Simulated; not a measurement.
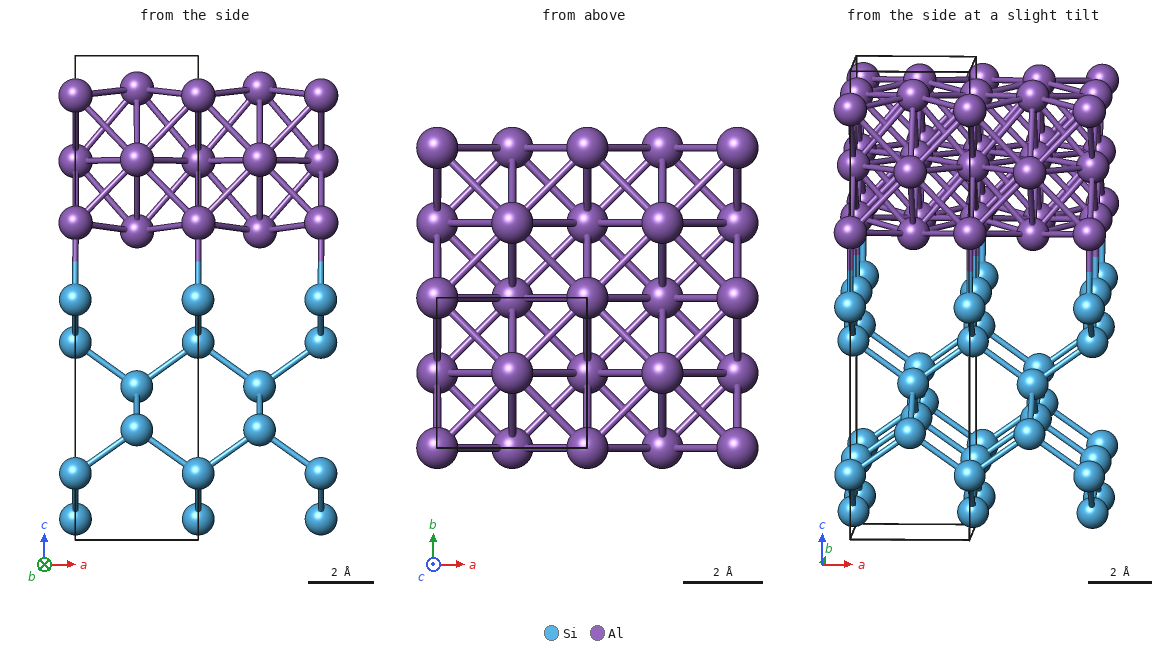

A ball-and-stick picture of a periodic stack of two materials, seen from the side, from above and from the side at a slight tilt; the box is the simulation cell in a reduced setting, and 2×2 cells are drawn in the plane (a layer on the cell's face shows at both ends).

Identify both sides of the interface and their planes.

Answer. Si (1 0 0) (Fd-3m, 6 atoms) and Al (1 0 0) (Fm-3m, 6 atoms).

Give the in-plane cell and the period of the stack.

Answer. The in-plane vectors are 3.82 and 3.82 Å long, those of Si, to which Al is strained; the stack repeats after 15.1 Å.

The atoms and the stacking vector were relaxed with DFT LDA, scalar-relativistic, plane waves, PAW, the in-plane cell held. The two parents, named as they started, are listed structures, not always the stable forms, and thin layers can change their stacking on relaxation.

The LDA cell relaxation behind this (12 atoms in its input) took 93 s on 4 threads of Intel Xeon Platinum 8259CL (Skylake/Cascade Lake), with a peak memory of 0.75 GiB. The host was shared, and the program was a development build.
